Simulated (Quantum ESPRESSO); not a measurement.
# Phonons of Pb

Lead (Pb, space group Fm3̄m, No. 225), with a = 5.049 Å. The plot shows phonons computed with PBE in Quantum ESPRESSO from force constants that density-functional perturbation theory gave on 4 × 4 × 4 wavevectors (a plane-wave cutoff of 925 eV and 12 × 12 × 12 k-points), at the computed lattice constants. The density of states beside it is slightly smoothed.

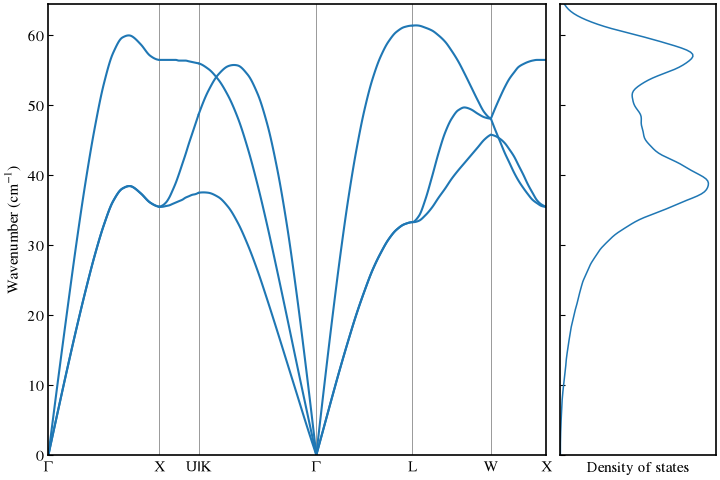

**How many atoms does the primitive cell hold, judging by the number of branches?** One: there are 3 branches, three for each atom.

**What do the slopes of the acoustic branches at Γ tell?** The slopes of the acoustic branches next to Γ give speeds of sound towards X of 1.1 km/s for the two transverse waves and 1.9 km/s for the longitudinal one.

**Which of the acoustic branches coincide along a line from Γ?** Along Γ–X, for example, the two lowest branches coincide: they are the transverse acoustic pair, which reaches 35.5 cm⁻¹ at X.

**What is the highest frequency on the path, in cm⁻¹ and in THz?** 61.4 cm⁻¹, which is 1.84 THz.

Wall times in the study that this comes from, which may hold more runs than are used here (PBE, Pb, 1 atom, k-mesh 12×12×12, cutoff 68 Ry), on shared hosts:

| program | run | q-mesh | hardware | wall time |
| --- | --- | --- | --- | --- |
| Quantum ESPRESSO's pw.x | SCF | – | 4 MPI ranks of Arm Neoverse V1 | 7.1 s |
| Quantum ESPRESSO's ph.x | phonons by linear response | 4×4×4 | 4 MPI ranks of Arm Neoverse V1 | 43 min |
| Quantum ESPRESSO's matdyn.x | phonon dispersion | 4×4×4 | 1 thread of Arm Neoverse V1 | 0.47 s |

Each time is that of one step. Some steps read the files of earlier runs, which need not all be listed here.

[This study's Quantum ESPRESSO runs used version 7.5.]
